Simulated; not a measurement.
# CdCl₂: simulated valence spectra at two photon energies

CdCl₂ (space group P4̄m2, No. 115), a = 4.077 Å and c = 5.347 Å. An LDA calculation by the program (a plane-wave cutoff of 420 eV and 8 × 8 × 6 k-points); the density of states was taken on 10 × 10 × 8 k-points. Each shell's density of states is weighted with its atomic cross section and its angular factor (linearly polarised light, analyser at 30°) and broadened (Gaussian of 0.1 eV, Lorentzian of 0.2 eV).

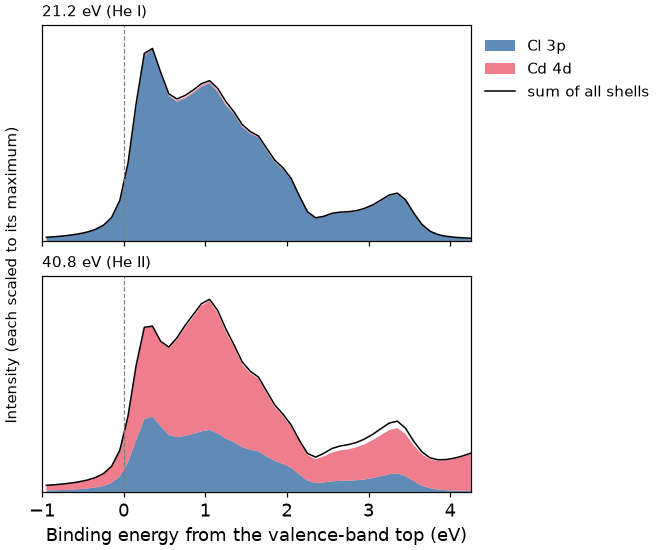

At 21.2 eV the plotted intensity is Cl 3p alone. At 40.8 eV the plotted intensity is mostly Cd 4d (65 %) with Cl 3p (32 %). The share of Cd 4d grows the most on going to the higher photon energy. Other strong lines lie outside the plot: Cd 4d at 6.3 eV (with 40.8 eV photons) and Cl 3s at 13.1 eV (with 40.8 eV photons). Measured levels of such inner shells lie deeper. Spin–orbit coupling, left out here, splits the Cd 4d line.

The levels are Kohn–Sham ones, so measured peaks can lie elsewhere, and satellites and background are missing. CdCl₂ normally takes another structure (R3̄m).

Measured cost: 9.1 s on 4 threads of Arm Neoverse V1, shared host (SCF, fields at the nuclei and DOS, LDA, CdCl2, 3 atoms, k-mesh 8×8×6, cutoff 420 eV, dense mesh 10×10×8).
